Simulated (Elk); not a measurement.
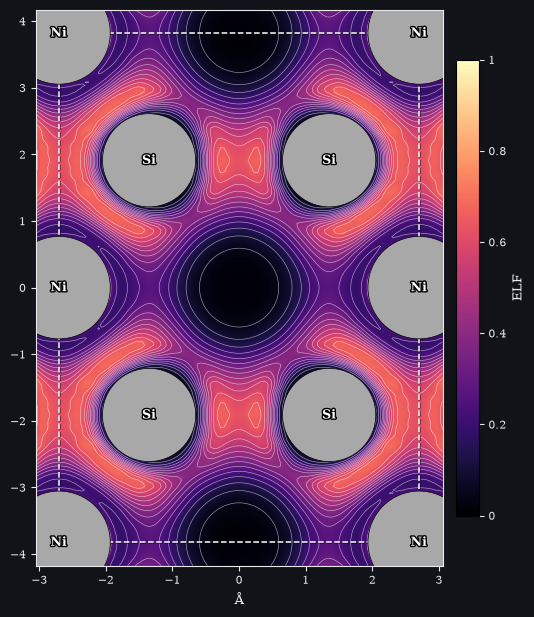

Figure. Si$_{2}$Ni. ELF on the (110) plane of the conventional cell. Grey discs cover the atomic cores.

Space group Fm-3m; the SCF solution may not be the lowest one; spin-polarised.

These are results of Kohn-Sham DFT of a periodic cell, PBE, APW+lo converged (Elk), not measurements.

> Describe what can be read from this map.

- The section cuts through Ni and Si sites.
- Si–Ni (2.34 Å): the ELF peaks at about 0.70 between the atoms.

The PBE single point behind this (3 atoms in its input) took 4.4 min of wall time on 4 threads of Arm Neoverse V1. The command was `OMP_NUM_THREADS=4 elk`. The host was shared with other jobs, which can slow a run.
